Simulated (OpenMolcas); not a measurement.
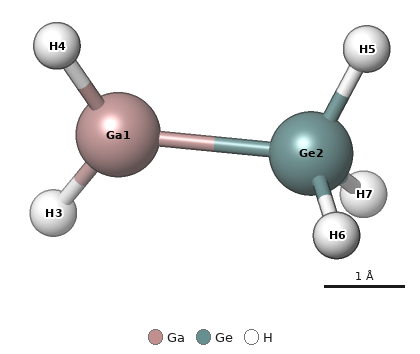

Fig. 1: The structure as given in the input (ball-and-stick view, seen at a tilt; atoms are numbered from 1 in the order of the input). Sticks mark near contacts. Bond lengths as drawn: Ga–Ge 2.44 Å, Ga–H 1.57 Å and Ge–H 1.54 Å.

Single-point calculation of GaGeH$_{5}$ (part 1 of 2)

- system: GaGeH$_{5}$, multiplicity 3
- method: B3LYP/6-31G*, UKS (OpenMolcas 26.06)

The geometry is that of the parent species in another charge or spin state. The geometry comes from this level: PBE0-D4/def2-TZVP.

### Output
```
--- Start Module: gateway ---

                                              &GATEWAY

                       available to each process: 1.9 GB of memory, 1 thread

 Basis Set     1 Label: GA.6-31GS
 Basis set is read from library:.
 basistype.tbl is not found

 Basis Set     2 Label: GE.6-31GS
 Basis set is read from library:.
 basistype.tbl is not found

 Basis Set     3 Label: H.6-31GS
 Basis set is read from library:.
 basistype.tbl is not found

++    Symmetry information:
      ---------------------

                    Character Table for C1

                             E
                    a        1  x, y, xy, Rz, z, xz, Ry, yz, Rx, I
--

++    Basis set information:
      ----------------------

      Basis set label: GA.6-31GS.........

      Electronic valence basis set:
      ------------------
      Associated Effective Charge  31.000000 au
      Associated Actual Charge     31.000000 au
      Nuclear Model: Point charge

      Shell  nPrim  nBasis  Cartesian Spherical Contaminant
         s      22       5        X
         p      16       4        X
         d       5       3        X

      Basis set label: GE.6-31GS.........

      Electronic valence basis set:
      ------------------
      Associated Effective Charge  32.000000 au
      Associated Actual Charge     32.000000 au
      Nuclear Model: Point charge

      Shell  nPrim  nBasis  Cartesian Spherical Contaminant
         s      22       5        X
         p      16       4        X
         d       5       3        X

      Basis set label: H.6-31GS.........

      Electronic valence basis set:
      ------------------
      Associated Effective Charge   1.000000 au
      Associated Actual Charge      1.000000 au
      Nuclear Model: Point charge

      Shell  nPrim  nBasis  Cartesian Spherical Contaminant
         s       4       2        X
--

++    Molecular structure info:
      -------------------------

                    ************************************************
                    **** Cartesian Coordinates / bohr, angstrom ****
                    ************************************************

     Center  Label                x              y              z                     x              y              z
        1      GA1             -0.692585      -2.569272       0.210515             -0.366500      -1.359600       0.111400
        2      GE2              0.524966       1.866860      -0.202957              0.277800       0.987900      -0.107400
        3      H3               1.001366      -4.448982       1.766894              0.529900      -2.354300       0.935000
        4      H4              -3.199306      -3.574795      -1.025743             -1.693000      -1.891700      -0.542800
        5      H5              -0.581091       3.131843      -2.578720             -0.307500       1.657300      -1.364600
        6      H6              -0.465062       3.363335       2.095895             -0.246100       1.779800       1.109100
        7      H7               3.411901       2.231011      -0.265695              1.805500       1.180600      -0.140600

                    ***************************************
                    *    InterNuclear Distances / bohr    *
                    ***************************************

               1 GA1           2 GE2           3 H3            4 H4            5 H5            6 H6
    1 GA1      0.000000
    2 GE2      4.618729        0.000000
    3 H3       2.970706        6.633034        0.000000
    4 H4       2.970365        6.645208        5.119441        0.000000
    5 H5       6.347832        2.909948        8.880171        7.365174        0.000000
    6 H6       6.229144        2.916215        7.955561        8.084452        4.681782        0.000000
    7 H7       6.333742        2.910487        7.386772        8.831371        4.701655        4.678686

               7 H7
    7 H7       0.000000

                    *******************************************
                    *    InterNuclear Distances / angstrom    *
                    *******************************************

               1 GA1           2 GE2           3 H3            4 H4            5 H5            6 H6
    1 GA1      0.000000
    2 GE2      2.444126        0.000000
    3 H3       1.572030        3.510050        0.000000
    4 H4       1.571849        3.516493        2.709091        0.000000
    5 H5       3.359128        1.539878        4.699184        3.897482        0.000000
    6 H6       3.296321        1.543194        4.209901        4.278108        2.477492        0.000000
    7 H7       3.351672        1.540163        3.908911        4.673360        2.488009        2.475854

               7 H7
    7 H7       0.000000

                    **************************************
                    *    Valence Bond Angles / degree    *
                    **************************************
                          Atom centers                 Phi
                      3 H3       1 GA1      4 H4       119.02
                      5 H5       2 GE2      6 H6       106.95
                      5 H5       2 GE2      7 H7       107.76
                      6 H6       2 GE2      7 H7       106.83
--

            Nuclear Potential Energy            294.59014468 au

--- Stop Module: gateway /rc=_RC_ALL_IS_WELL_ ---

--- Start Module: seward ---

                                              &SEWARD

                       available to each process: 1.9 GB of memory, 1 thread

               SEWARD will generate:
                  Multipole Moment integrals up to order  2
                  Kinetic Energy integrals
                  Nuclear Attraction integrals (point charge)
                  One-Electron Hamiltonian integrals
                  Velocity integrals
                  Orbital angular momentum around ( -0.0592  -0.2595  -0.0034 )
                  Velocity quadrupole around ( -0.0592  -0.2595  -0.0034 )
                  Two-Electron Repulsion integrals

                   Integrals are discarded if absolute value <: 1.00E-14
                   Integral cutoff threshold is set to       <: 1.00E-16

            Nuclear Potential Energy            294.59014468 au

      Basis set specifications :
      Symmetry species         a
      Basis functions           80

--- Stop Module: seward /rc=_RC_ALL_IS_WELL_ ---
--- Module seward spent 4 seconds ---

--- Start Module: scf ---

                                                &SCF

                       available to each process: 1.9 GB of memory, 1 thread

++    Input section:
      --------------

      Header of the integral files:

      Cartesian coordinates in angstrom:
      -----------------------------------------------------
      No.  Label        X            Y            Z
      -----------------------------------------------------
       1   GA1       -0.36650000  -1.35960000   0.11140000
       2   GE2        0.27780000   0.98790000  -0.10740000
       3   H3         0.52990000  -2.35430000   0.93500000
       4   H4        -1.69300000  -1.89170000  -0.54280000
       5   H5        -0.30750000   1.65730000  -1.36460000
       6   H6        -0.24610000   1.77980000   1.10910000
       7   H7         1.80550000   1.18060000  -0.14060000
      -----------------------------------------------------
      Nuclear repulsion energy =  294.59014468
--

++    Orbital specifications:
      -----------------------

      Symmetry species               1
                                     a
      Frozen orbitals                0
      Start temperature = 0.500
      End temperature   = 0.010
      Temperature Factor= 0.460
      Deleted orbitals               0
      Total number of orbitals      80
      Number of basis functions     80
--

      Molecular charge                           0.000

      Numerical integration parameters
      --------------------------------
      Radial quadrature type:                         MHL
      Size of radial grid:                            99
      Lebedev angular grid:                           41
      Angular grid pruned with the crowding factor:  1.00E+10
                                 and fading factor:  1.00E+01
      Screening threshold for integral computation:   1.00E-11
      Radial quadrature accuracy:                     1.00E-25
      Maximum batch size:                             128
      AO values are stored on disk
      The same grid will be used for all iterations.

      DFT functional specifications
      -----------------------------
      Using Libxc version: 6.2.2
      Please cite the following reference:
      S. Lehtola, C. Steigemann, M. J.T. Oliveira, and M. A.L. Marques.,  SoftwareX 7, 1–5 (2018) doi:10.1016/j.softx.2017.11.002

      * B3LYP

++    Optimization specifications:
      ----------------------------

      SCF Algorithm: Conventional USCF
      D(i)-D(i-1) density differences are used
      Number of density matrices in core                 5
      Maximum number of NDDO SCF iterations            400
      Maximum number of HF SCF iterations              400
      Threshold for SCF energy change             1.00E-10
      Threshold for density matrix                1.00E-07
      Threshold for Fock matrix                   1.00E-07
      Threshold for linear dependence             1.00E-09
      Threshold at which DIIS is turned on        1.50E-01
      Maximum depth in the DIIS procedure                5
      Maximum depth in the BFGS Hessian update          30
      Threshold at which QNR/C2DIIS is turned on  7.50E-02
      Threshold for Norm(delta) (QNR/C2DIIS)      1.00E-05
      All orbitals punched on: UHFORB
--

      Input vectors read from INPORB
      Orbital file label: *Guess orbitals

++ Convergence information
                               UHF B3LYP      iterations: Energy and convergence statistics

Iter     Tot. B3LYP      One-elec.       Two-elec.     Energy      Max Dij or  Max Fij      DNorm      TNorm      AccCon     Time
         Energy          Energy          Energy        Change      Delta Norm                                                in Sec.

 The total and one-electron energies are shifted by a value of      3000. a.u.

   1  -991.529191857 -3200.602797136  1914.483460602   0.00E+00    2.97E-01*   1.44E+01*    6.95E+01   7.38E+02   None         3.
   2  -999.094562405 -3360.747701176  2067.062994094  -7.57E+00*   4.04E-01*   7.03E-01*    6.80E+01   7.66E+02   EDIIS        2.
   3  -942.345971692 -2935.887166889  1698.951050519   5.67E+01*   2.88E-01*   3.46E-01*    2.07E+01   6.92E+02   EDIIS        2.
   4 -1002.584885820 -3227.250930074  1930.075899577  -6.02E+01*   3.47E-01*   4.31E-01*    1.38E+01   7.42E+02   EDIIS        2.
   5 -1003.070534839 -3346.040075055  2048.379395538  -4.86E-01*   1.78E-01*   2.33E-01*    4.14E+00   7.63E+02   EDIIS        2.
   6 -1004.217480754 -3285.038535753  1986.230910322  -1.15E+00*   1.62E-01*   5.13E-02*    1.79E+00   7.52E+02   EDIIS        2.
   7 -1004.217258366 -3299.306606513  2000.499203469   2.22E-04*   1.72E-02*   3.85E-02*    7.99E-01   7.55E+02   EDIIS        2.

       Fermi aufbau procedure completed!
      nOcc(alpha)=   35
      nOcc(beta) =   33

   8 -1004.243329214 -3289.856997087  1991.023523197  -2.61E-02*   2.95E-02*   8.39E-03*    1.65E-01   7.53E+02   c2DIIS       2.
   9 -1004.244265165 -3291.001914725  1992.167504882  -9.36E-04*   4.12E-02*   2.86E-03*    9.93E-02   7.53E+02   QNRc2DIIS    2.
  10 -1004.244297681 -3291.620413788  1992.785971430  -3.25E-05*   1.84E-02*   2.77E-03*    6.73E-02   7.53E+02   QNRc2DIIS    2.
  11 -1004.244380948 -3291.227107259  1992.392581634  -8.33E-05*   4.48E-03*   5.23E-04*    2.88E-02   7.53E+02   QNRc2DIIS    2.
  12 -1004.244383441 -3291.300698389  1992.466170270  -2.49E-06*   2.30E-03*   2.35E-04*    6.97E-03   7.53E+02   QNRc2DIIS    3.
  13 -1004.244384017 -3291.278976564  1992.444447870  -5.76E-07*   5.82E-04*   9.40E-05*    2.94E-03   7.53E+02   QNRc2DIIS    2.
  14 -1004.244384049 -3291.284719278  1992.450190551  -3.18E-08*   1.98E-04*   3.14E-05*    7.55E-04   7.53E+02   QNRc2DIIS    2.
  15 -1004.244384057 -3291.283723350  1992.449194616  -7.95E-09*   6.95E-05*   7.37E-06*    3.38E-04   7.53E+02   QNRc2DIIS    2.
  16 -1004.244384058 -3291.283545752  1992.449017017  -6.26E-10*   3.32E-05*   3.15E-06*    9.38E-05   7.53E+02   QNRc2DIIS    2.
  17 -1004.244384058 -3291.283642446  1992.449113711  -8.37E-11    1.26E-05*   1.29E-06*    4.37E-05   7.53E+02   QNRc2DIIS    2.
  18 -1004.244384058 -3291.283638916  1992.449110181  -1.73E-11    8.38E-06    6.88E-07*    2.16E-05   7.53E+02   QNRc2DIIS    2.
  19 -1004.244384058 -3291.283637015  1992.449108279  -2.73E-12    6.81E-06    2.24E-07*    1.07E-05   7.53E+02   QNRc2DIIS    2.
  20 -1004.244384058 -3291.283634565  1992.449105830   9.09E-13*   1.79E-06    3.79E-08     6.93E-06   7.53E+02   QNRc2DIIS    2.
  21 -1004.244384058 -3291.283635829  1992.449107094   3.64E-12*   7.00E-07    2.84E-08     2.56E-06   7.53E+02   QNRc2DIIS    2.
  22 -1004.244384058 -3291.283635704  1992.449106969  -3.64E-12    2.41E-07    5.97E-09     7.75E-07   7.53E+02   QNRc2DIIS    2.

       Convergence after  22 Iterations
--
```

Timing: the OpenMolcas run behind this (7 atoms in its input) took 50 s (wall time) on one thread of Intel Xeon Platinum 8259CL (Skylake/Cascade Lake). Command: `pymolcas job.inp > job.log`. The host was shared, so the time is rough.
